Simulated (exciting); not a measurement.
# Tl L₃-edge absorption of TlI, all-electron BSE, part 2 of 3

Wanted: the near-edge spectrum and the bound core excitons at the Tl L₃ edge of TlI.

exciting sodium; X-ray absorption, core-level Bethe-Salpeter equation, exchange and statically screened direct term, Tamm-Dancoff, all-electron LAPW+lo LDA.

So far. Step 3 (A richer basis for the empty states): Against the first ground state the total energy moves by -4 meV an atom and the gap by 0.00 eV.

The database entry behind the starting cell differs from later determinations by our own check (0.1 to 0.3 % short, probably kX units), so it need not match the best structure at ambient conditions.

## Step 4: Screening, kernels and BSE for Tl atom 1

The absorber has 8 I at 3.64 Å (cubic, site symmetry m-3m).

Input file input.xml:

```
<input>
  <title>TlI</title>
  <structure speciespath="." autormt="false" epslat="1.0e-5">
    <crystal>
      <basevect>7.9330702697 0.0000000000 0.0000000000</basevect>
      <basevect>0.0000000000 7.9330702697 0.0000000000</basevect>
      <basevect>0.0000000000 0.0000000000 7.9330702697</basevect>
    </crystal>
    <species speciesfile="Tl.xml" rmt="2.300">
      <atom coord="0.0000000000 0.0000000000 0.0000000000"/>
    </species>
    <species speciesfile="I.xml" rmt="2.300">
      <atom coord="0.5000000000 0.5000000000 0.5000000000"/>
    </species>
  </structure>
  <groundstate do="skip" xctype="LDA_PW" ngridk="4 4 4" rgkmax="7" gmaxvr="14" nempty="8" swidth="0.001" maxscl="100" epsengy="1e-5"/>
  <xs xstype="BSE" ngridk="4 4 4" ngridq="4 4 4" vkloff="0.097 0.273 0.493" rgkmax="7" nempty="31" gqmax="3" lmaxapwwf="5" lmaxemat="3" broad="0.10400" tevout="true">
    <energywindow intv="459.816 461.433" points="439"/>
    <screening screentype="full" nempty="53"/>
    <BSE xas="true" xasspecies="1" xasatom="1" xasedge="L3" bsetype="singlet" nstlxas="1 27"/>
    <qpointset>
      <qpoint>0 0 0</qpoint>
    </qpointset>
    <plan>
      <doonly task="xsgeneigvec"/>
      <doonly task="writepmatxs"/>
      <doonly task="scrgeneigvec"/>
      <doonly task="scrwritepmat"/>
      <doonly task="screen"/>
      <doonly task="scrcoulint"/>
    </plan>
  </xs>
</input>
```

Input file input.xml for the exchange start (cutoff and plan only):

```
  gqmax="2"
  <plan>
    <doonly task="exccoulint"/>
  </plan>
```

Input file input.xml for the last start (plan only):

```
  <plan>
    <doonly task="bse"/>
  </plan>
```

The run is started by

```sh
$ OMP_NUM_THREADS=1 mpirun -n 4 exciting
$ OMP_NUM_THREADS=1 mpirun -n 4 exciting
$ OMP_NUM_THREADS=4 exciting
```

Numbers of over 12 decimals in the logs are rounded to 6 here.

What it wrote:

```text
| EXCITING SODIUM started for task xsgeneigvec ( 301)                          =
One-shot GS runs for BSE calculations
One-shot GS runs for k+qmt/2 grids
Info(xsgeneigvec): Generating eigenvectors for Q-point      1
Info(xsgeneigvec): Generation of eigenvectors finished
| EXCITING SODIUM started for task writepmatxs ( 320)                          =
Info(writepmatxs): Momentum matrix elements finished
| EXCITING SODIUM started for task scrgeneigvec ( 401)                         =
One-shot GS runs for BSE calculations
One-shot GS runs for k+qmt/2 grids
Info(xsgeneigvec): Generating eigenvectors for Q-point      1
Using screening GS parameters.
Info(xsgeneigvec): Generation of eigenvectors finished
| EXCITING SODIUM started for task scrwritepmat ( 420)                         =
Info(writepmatxs): Momentum matrix elements finished
Info(scrwritepmat): Momentum matrix elements for screening finished
| EXCITING SODIUM started for task screen ( 430)                               =
Info(screenlauncher): Calculating screening for unshifted q-grid.
Info(screenlauncher): Number of q points:      10
Info(screenlauncher): lowest (partially)  unoccupied state:     19
Info(screenlauncher): highest (partially) occupied state  :     18
Info(screenlauncher): number of occupied states considered:   18
Info(screenlauncher): number of unoccupied states considered:   54
Info(screenlauncher): Starting loop over q-points
Info(screenlauncher): Screening for unshifted q-grid finished
Info(screenlauncher): Screening finished
| EXCITING SODIUM started for task scrcoulint ( 440)                           =
Info(scrcoulintlauncher): Setting up screened Coulomb interaction matrix W.
Info(scrcoulintlauncher): Using momentum transfer vectors from list :   1 to  1
Info(scrcoulintlauncher): Calculating screened Coulomb interaction matrix W
Info(scrcoulintlauncher): Momentum transfer list index: iqmt=  1
Info(scrcoulintlauncher): Momentum transfer: vqmtl=   0.000   0.000   0.000
Info(scrcoulintlauncher): Calculating RR block of W
Info(scrcoulint): Inspecting occupations...
Info(setranges_modxs): Number of non-reduced k-points:       64
Info(setranges_modxs): Number of states considered:       50
Info(setranges_modxs): Number of (partially) occupied states:       62
Info(setranges_modxs): Highest (partially) occupied states:       18
Info(setranges_modxs): Number of (partially) unoccupied states:       32
Info(setranges_modxs): Lowest (partially) unoccupied states:       19
Info(scrcoulint): Selecting transitions...
Info(select_transitions): Inspecting transitions in the  band interval:
  lowest occupied state:   7
  highest occupied state:  10
  lowest unoccupied state:  19
  highest unoccupied state:  45
  Opening gap with a scissor of:      0.000/H      0.000/eV
Info(select_transitions): Number of participating transitions:    6912
Info(scrcoulint): Size of file SCCLI will be about     0.361519 GB
Info(scrcoulint): Using q-grid
Info(scrcoulint): Number of reduced q-points:     10
Info(scrcoulint): Number of non-reduced q-points:     64
Info(scrcoulint): Calculating W(G1,G2,qr) fourier coefficients
Info(scrcoulint): Calculating W matrix elements
Info(scrcoulintlauncher): Screened coulomb interaction finished for iqmt=   1
| EXCITING SODIUM started for task exccoulint ( 441)                           =
Info(exccoulintlauncher): Setting up exchange interaction matrix V.
Info(exccoulintlauncher): Using momentum transfer vectors from list :   1 to  1
Info(exccoulintlauncher):Calculating exchange interaction matrix V
Info(exccoulintlauncher): Momentum transfer list index: iqmt=  1
Info(exccoulintlauncher): Momentum transfer: vqmtl=   0.000   0.000   0.000
Info(exccoulintlauncher): Calculating RR block of V
Info(exccoulint): Inspecting occupations...
Info(setranges_modxs): Number of non-reduced k-points:       64
Info(setranges_modxs): Number of states considered:       50
Info(setranges_modxs): Number of (partially) occupied states:       62
Info(setranges_modxs): Highest (partially) occupied states:       18
Info(setranges_modxs): Number of (partially) unoccupied states:       32
Info(setranges_modxs): Lowest (partially) unoccupied states:       19
Info(exccoulint): Selecting transitions...
Info(select_transitions): Inspecting transitions in the  band interval:
  lowest occupied state:   7
  highest occupied state:  10
  lowest unoccupied state:  19
  highest unoccupied state:  45
  Opening gap with a scissor of:      0.000/H      0.000/eV
Info(select_transitions): Number of participating transitions:    6912
Info(exccoulint): Size of file EXCLI will be about     0.361519 GB
Info(exccoulint): Generating plane wave matrix elements for momentum transfer iqmt=   1
  Timing (in seconds)	   :     738.876
Info(exccoulint): Generating V matrix elements
Info(exccoulint): Zeroing Coulomb potential at G+qmt index:  1
Info(exccoulintlauncher): Exchange interaction finished for iqmt=   1
| EXCITING SODIUM started for task bse ( 445)                                  =
Info(bselauncher): Init time:    1.085285
Info(bselauncher): Setting up and diagonalizing BSE Hamiltonian.
Info(bselauncher): Using momentum transfer vectors from list :   1 to  1
Info(bselauncher): Distributing qmt-points over   1 processes.
Info(bselauncher): BSE type: singlet
Info(bselauncher): Momentum transfer list index: iqmt=  1
Info(bselauncher): Momentum transfer: vqmtl=   0.000   0.000   0.000
Info(bse): Inspecting occupations...
Info(setranges_modxs): Number of non-reduced k-points:       64
Info(setranges_modxs): Number of states considered:       50
Info(setranges_modxs): Number of (partially) occupied states:       62
Info(setranges_modxs): Highest (partially) occupied states:       18
Info(setranges_modxs): Number of (partially) unoccupied states:       32
Info(setranges_modxs): Lowest (partially) unoccupied states:       19
Info(select_transitions): Inspecting transitions in the  band interval:
  lowest occupied state:   7
  highest occupied state:  10
  lowest unoccupied state:  19
  highest unoccupied state:  45
  Opening gap with a scissor of:      0.000/H      0.000/eV
Info(select_transitions): Number of participating transitions:    6912
Info(bse): Selecting transitions...
Info(bse):bsegap (eV): 12524.491645
Info(bse): Assembling BSE matrix
  RR/RA blocks of global BSE-Hamiltonian:
  Size of the Hamiltonian:    6912
  Number of k-points:      64
  Distributing matrix to   1 processes
  Local matrix shape   6912 x  6912
Info(bse): max local RAM needed for BSE matrices ~     0.711914 GB
Info(setup_bse_block): Setting up RR part of hamiltonian
Info(setup_bse_block): Singlet spin state
Info(bse): Diagonalizing RR Hamiltonian (TDA)
Info(bse): Invoking Lapack routine ZHEEVR
      6912 eigen solutions found in the interval:
         i1=       1 i2=    6912
Info(bse): Writing excition energies and oscillator strengths to text file.
Info(makespectrum_dist): Making spectrum using formula for coupling with time reversed AR basis.
Info(makespectrum_dist): Using formalism for vanishing momentum transfer.
Info(writederived): Writing quantities derived from the macroscopic dielectric function.
Info(bselauncher): Spectrum finished for iqmt=  1
Info(bselauncher): All done for BSE type singlet
```

The job ended after 21 min (4 MPI ranks of Arm Neoverse V2, shared host).

Wall time by task: xsgeneigvec 6.4 s, writepmatxs 9.1 s, scrgeneigvec 3 s, scrwritepmat 2.5 s, screen 92 s, scrcoulint 4.1 min, exccoulint 12 min, bse 2.3 min.

The Tl L₃ spectrum of Tl atom 1 (energy from the Kohn–Sham onset, core level to the lowest empty state found on the meshes used, 12524.23 eV; the ground-state mesh sets it, and the shifted mesh has its lowest transition 0.26 eV above it; Im ε scaled to the maximum of the singlet run; cut below the end of the band set):

| E (eV) | Im ε |
| --- | --- |
| -12.0 | 0.04 |
| -11.0 | 0.04 |
| -10.0 | 0.05 |
| -9.0 | 0.05 |
| -8.0 | 0.06 |
| -7.0 | 0.07 |
| -6.0 | 0.08 |
| -5.0 | 0.09 |
| -4.0 | 0.10 |
| -3.0 | 0.13 |
| -2.0 | 0.15 |
| -1.0 | 0.19 |
| 0.0 | 0.24 |
| 1.0 | 0.31 |
| 2.0 | 0.38 |
| 3.0 | 0.46 |
| 4.0 | 0.57 |
| 5.0 | 0.71 |
| 6.0 | 0.86 |
| 7.0 | 0.97 |
| 8.0 | 1.00 |
| 9.0 | 0.97 |
| 10.0 | 0.92 |
| 11.0 | 0.89 |
| 12.0 | 0.88 |
| 13.0 | 0.88 |
| 14.0 | 0.87 |
| 15.0 | 0.84 |
| 16.0 | 0.81 |
| 17.0 | 0.78 |
| 18.0 | 0.76 |

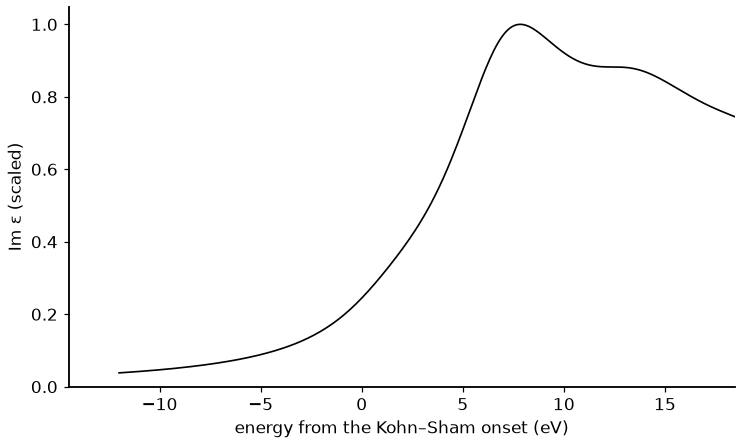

The Tl L₃ edge of Tl atom 1.

Maxima (height): 7.8 eV (1.00).

The Hamiltonian has 6912 rows. The lowest groups of eigenvalues and the brightest ones, on the scale above (the program counts from the shifted mesh's onset, 0.26 eV higher). Core spinors bring spin-forbidden partners, so dark means forbidden by spin or by symmetry, and the shifted mesh splits states that symmetry would keep together:

```
energy (eV)  states within 10 meV  relative strength
     -0.378                     4             1.3e-4
     -0.367                     4             4.5e-4
     -0.300                     4             3.1e-4
      0.099                     8              0.028
      0.264                     4              0.015
      0.341                     4              0.017
      0.611                    12              0.054
      5.515                     8               0.53
      6.658                     4               0.87
      6.872                     4               0.59
      6.963                     4               0.68
      7.092                     4               0.60
      7.119                     4               1.00
      7.155                     4               0.73
```

## Step 5: Independent particles

Changes to input.xml since step 4:

```diff
@@ -19,3 +19,3 @@
     <screening screentype="full" nempty="53"/>
-    <BSE xas="true" xasspecies="1" xasatom="1" xasedge="L3" bsetype="singlet" nstlxas="1 27"/>
+    <BSE xas="true" xasspecies="1" xasatom="1" xasedge="L3" bsetype="IP" nstlxas="1 27"/>
     <qpointset>
@@ -24,8 +24,3 @@
     <plan>
-      <doonly task="xsgeneigvec"/>
-      <doonly task="writepmatxs"/>
-      <doonly task="scrgeneigvec"/>
-      <doonly task="scrwritepmat"/>
-      <doonly task="screen"/>
-      <doonly task="scrcoulint"/>
+      <doonly task="bse"/>
     </plan>
```

The run is started by

```sh
$ OMP_NUM_THREADS=4 exciting
```

What it wrote:

```text
| EXCITING SODIUM started for task bse ( 445)                                  =
Info(bselauncher): Init time:    1.081841
Info(bselauncher): Setting up and diagonalizing BSE Hamiltonian.
Info(bselauncher): Using momentum transfer vectors from list :   1 to  1
Info(bselauncher): Distributing qmt-points over   1 processes.
Info(bselauncher): BSE type: IP
Info(bselauncher): Momentum transfer list index: iqmt=  1
Info(bselauncher): Momentum transfer: vqmtl=   0.000   0.000   0.000
Info(bse): Inspecting occupations...
Info(setranges_modxs): Number of non-reduced k-points:       64
[...]
highest unoccupied state:  45
  Opening gap with a scissor of:      0.000/H      0.000/eV
Info(select_transitions): Number of participating transitions:    6912
Info(bse): Selecting transitions...
Info(bse):bsegap (eV): 12524.491645
Info(bse): IP requested, nothing much to do
Info(bse): Writing excition energies and oscillator strengths to text file.
Info(makespectrum_dist): Making spectrum using formula for coupling with time reversed AR basis.
Info(makespectrum_dist): Using formalism for vanishing momentum transfer.
Info(writederived): Writing quantities derived from the macroscopic dielectric function.
Info(bselauncher): Spectrum finished for iqmt=  1
Info(bselauncher): All done for BSE type IP
```

Elapsed: 3 s, on 4 threads.

Maxima (height): 15.6 eV (0.92). The spectrum differs from the singlet run by 24 % r.m.s. Moving the earlier curve by +2.7 eV leaves 9 %. The highest maximum lies at 15.6 eV (0.92), against 7.8 eV (1.00).

## Step 6: Exchange alone

Changes to input.xml since step 5:

```diff
@@ -19,3 +19,3 @@
     <screening screentype="full" nempty="53"/>
-    <BSE xas="true" xasspecies="1" xasatom="1" xasedge="L3" bsetype="IP" nstlxas="1 27"/>
+    <BSE xas="true" xasspecies="1" xasatom="1" xasedge="L3" bsetype="RPA" nstlxas="1 27"/>
     <qpointset>
```

The run is started by

```sh
$ OMP_NUM_THREADS=4 exciting
```

What it wrote:

```text
| EXCITING SODIUM started for task bse ( 445)                                  =
Info(bselauncher): Init time:    1.083483
Info(bselauncher): Setting up and diagonalizing BSE Hamiltonian.
Info(bselauncher): Using momentum transfer vectors from list :   1 to  1
Info(bselauncher): Distributing qmt-points over   1 processes.
Info(bselauncher): BSE type: RPA
Info(bselauncher): Momentum transfer list index: iqmt=  1
Info(bselauncher): Momentum transfer: vqmtl=   0.000   0.000   0.000
Info(bse): Inspecting occupations...
Info(setranges_modxs): Number of non-reduced k-points:       64
[...]
Info(setup_bse_block): Setting up RR part of hamiltonian
Info(setup_bse_block): Using RPA approximation
Info(bse): Diagonalizing RR Hamiltonian (TDA)
Info(bse): Invoking Lapack routine ZHEEVR
      6912 eigen solutions found in the interval:
         i1=       1 i2=    6912
Info(bse): Writing excition energies and oscillator strengths to text file.
Info(makespectrum_dist): Making spectrum using formula for coupling with time reversed AR basis.
Info(makespectrum_dist): Using formalism for vanishing momentum transfer.
Info(writederived): Writing quantities derived from the macroscopic dielectric function.
Info(bselauncher): Spectrum finished for iqmt=  1
Info(bselauncher): All done for BSE type RPA
```

Wall time 2.3 min (4 threads).

Maxima (height): 15.6 eV (0.92). The spectrum is that of the independent-particle run within 1 %.

## Step 7: Local-field cutoff

Changed against the first singlet run: cutoff of the screened term (bohr⁻¹) from 3 to 2.

Changes to input.xml since step 6:

```diff
@@ -16,6 +16,6 @@
   <groundstate do="skip" xctype="LDA_PW" ngridk="4 4 4" rgkmax="7" gmaxvr="14" nempty="8" swidth="0.001" maxscl="100" epsengy="1e-5"/>
-  <xs xstype="BSE" ngridk="4 4 4" ngridq="4 4 4" vkloff="0.097 0.273 0.493" rgkmax="7" nempty="31" gqmax="3" lmaxapwwf="5" lmaxemat="3" broad="0.10400" tevout="true">
+  <xs xstype="BSE" ngridk="4 4 4" ngridq="4 4 4" vkloff="0.097 0.273 0.493" rgkmax="7" nempty="31" gqmax="2" lmaxapwwf="5" lmaxemat="3" broad="0.10400" tevout="true">
     <energywindow intv="459.816 461.433" points="439"/>
     <screening screentype="full" nempty="53"/>
-    <BSE xas="true" xasspecies="1" xasatom="1" xasedge="L3" bsetype="RPA" nstlxas="1 27"/>
+    <BSE xas="true" xasspecies="1" xasatom="1" xasedge="L3" bsetype="singlet" nstlxas="1 27"/>
     <qpointset>
@@ -24,3 +24,6 @@
     <plan>
-      <doonly task="bse"/>
+      <doonly task="xsgeneigvec"/>
+      <doonly task="screen"/>
+      <doonly task="scrcoulint"/>
+      <doonly task="exccoulint"/>
     </plan>
```

Input file input.xml for the last start (plan only):

```
  <plan>
    <doonly task="bse"/>
  </plan>
```

The run is started by

```sh
$ OMP_NUM_THREADS=1 mpirun -n 4 exciting
$ OMP_NUM_THREADS=4 exciting
```

What it wrote:

```text
| EXCITING SODIUM started for task xsgeneigvec ( 301)                          =
One-shot GS runs for BSE calculations
One-shot GS runs for k+qmt/2 grids
Info(xsgeneigvec): Generating eigenvectors for Q-point      1
Info(xsgeneigvec): Generation of eigenvectors finished
| EXCITING SODIUM started for task screen ( 430)                               =
Info(screenlauncher): Calculating screening for unshifted q-grid.
Info(screenlauncher): Number of q points:      10
Info(screenlauncher): lowest (partially)  unoccupied state:     19
[...]
Info(setup_bse_block): Setting up RR part of hamiltonian
Info(setup_bse_block): Singlet spin state
Info(bse): Diagonalizing RR Hamiltonian (TDA)
Info(bse): Invoking Lapack routine ZHEEVR
      6912 eigen solutions found in the interval:
         i1=       1 i2=    6912
Info(bse): Writing excition energies and oscillator strengths to text file.
Info(makespectrum_dist): Making spectrum using formula for coupling with time reversed AR basis.
Info(makespectrum_dist): Using formalism for vanishing momentum transfer.
Info(writederived): Writing quantities derived from the macroscopic dielectric function.
Info(bselauncher): Spectrum finished for iqmt=  1
Info(bselauncher): All done for BSE type singlet
```

Elapsed: 17 min, on 4 MPI ranks.

These settings are cheaper. The spectrum differs from the singlet run by 4 % r.m.s. The highest maximum lies at 8.0 eV (0.95), against 7.8 eV (1.00). The first bright state moves from 0.61 to 0.90 eV. The kernels miss the short-range part of the Coulomb interaction, its components above their cutoff.

```csv
E (eV),first run,this run
-12.0,0.04,0.04
-11.0,0.04,0.04
-10.0,0.05,0.04
-9.0,0.05,0.05
-8.0,0.06,0.06
-7.0,0.07,0.06
-6.0,0.08,0.07
-5.0,0.09,0.08
-4.0,0.10,0.10
-3.0,0.13,0.12
-2.0,0.15,0.15
-1.0,0.19,0.18
0.0,0.24,0.23
1.0,0.31,0.29
2.0,0.38,0.35
3.0,0.46,0.43
4.0,0.57,0.53
5.0,0.71,0.66
6.0,0.86,0.80
7.0,0.97,0.91
8.0,1.00,0.95
9.0,0.97,0.94
10.0,0.92,0.90
11.0,0.89,0.88
12.0,0.88,0.88
13.0,0.88,0.88
14.0,0.87,0.88
15.0,0.84,0.86
16.0,0.81,0.84
17.0,0.78,0.81
18.0,0.76,0.79
```

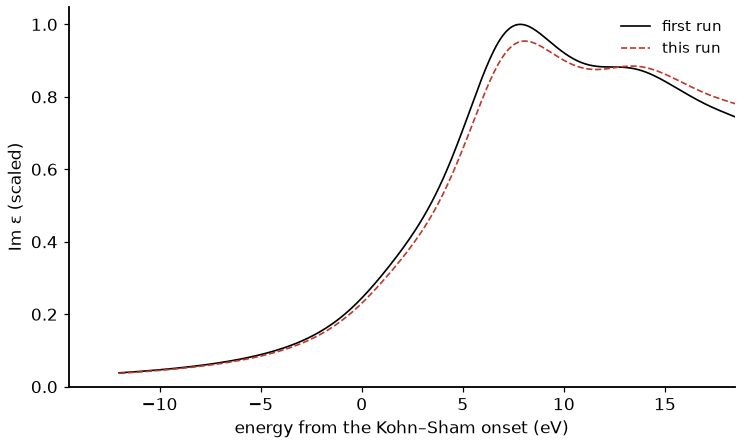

This run beside the first singlet run.

(Part 2 of 3 ends here.)

[Banner, clock and machine lines of the logs are left out without a mark of their own.]

[Logs are printed without paths, hosts, clocks, repeated set-up lines and the standing remarks that a program may print on its own settings, such as how far it seeks lower states.]

[Hosts, paths, dates, database ids (printed as entryN), source tags and the programs' standing remarks are cut or masked in the printed files.]
